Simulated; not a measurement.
# Cs₂TiF₆: projected density of states

Cs₂TiF₆ (space group P3̄m1, No. 164); a = 6.213 Å and c = 5.004 Å. A PBE calculation with spin–orbit coupling by the program (a plane-wave cutoff of 420 eV and 3 × 3 × 6 k-points); the density of states was taken on 12 × 12 × 8 k-points. The curves are smoothed (Gaussian, σ = 0.1 eV). Zero is the top of the valence band.

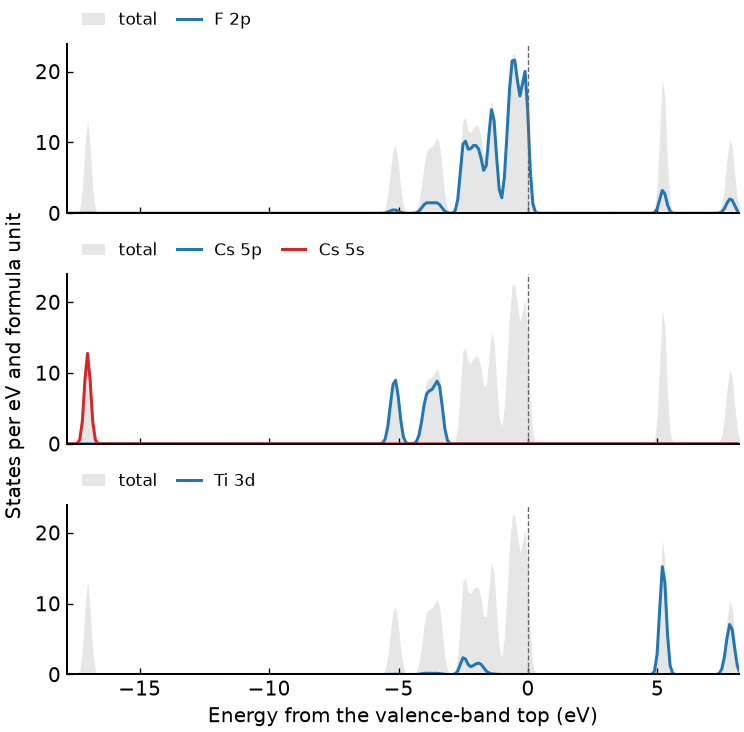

The uppermost 1 eV of the filled states is nearly all F 2p (97 %). Above the gap of 5.1 eV, the first 1.5 eV of empty states are mainly Ti 3d (80 %) with F 2p (17 %). The tallest filled peak in the plot stands near −0.5 eV and is nearly all F 2p (96 %).

PBE as a rule gives too small a gap.

Run time: 4.1 min on 4 threads of Intel Xeon at 2.60GHz (Ice Lake), shared host (SCF, bands and DOS, PBE, spin-orbit, Cs2TiF6, 9 atoms, k-mesh 3×3×6, cutoff 420 eV, dense mesh 12×12×8).
